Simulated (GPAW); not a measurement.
```
CELL_PARAMETERS angstrom
6.03600 0.00000 0.00000
0.00000 0.00000 -6.03600
0.00000 6.03600 0.00000
ATOMIC_POSITIONS crystal
In 0.50000 0.50000 0.00000
In 0.00000 0.50000 0.50000
In 0.00000 0.00000 0.00000
In 0.50000 0.00000 0.50000
As 0.25000 0.75000 0.25000
As 0.75000 0.75000 0.75000
As 0.75000 0.25000 0.25000
As 0.25000 0.25000 0.75000
```

Space group F-43m.

Computed with Kohn-Sham DFT of a periodic cell, vdW-DF-cx, GPAW PAW data sets (gpaw-data 1.2.1) (GPAW).

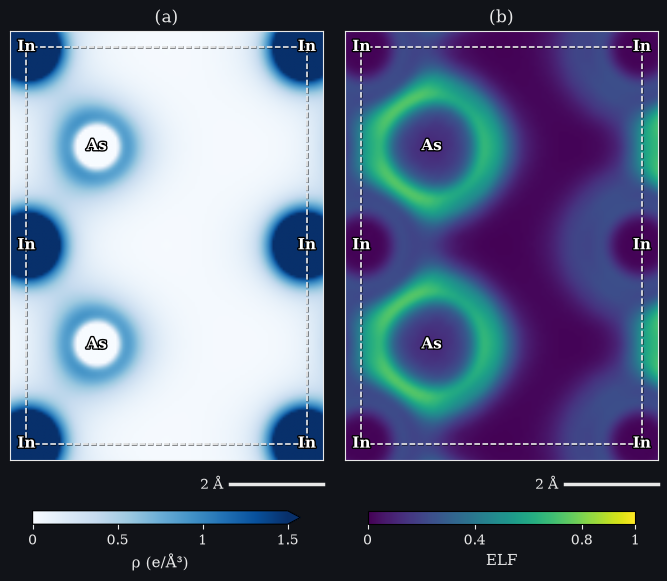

InAs. (a) valence pseudo-density; (b) ELF on the (110) plane of the conventional cell.

In a PAW calculation such maps are meaningful between the atoms, not at the nuclei.

Q: Read the bonding off the picture.

A: The section cuts through In and As sites. In–As (2.61 Å): ρ is about 0.42 e/Å³ halfway; the ELF is about 0.55 at the midpoint. Between the atoms the lowest density in this plane is 0.01 e/Å³.

The GPAW run behind this (2 atoms in its input) took 6.2 s of wall time on one thread of Intel Xeon Platinum 8488C (Sapphire Rapids). The host was shared with other jobs, which can slow a run.
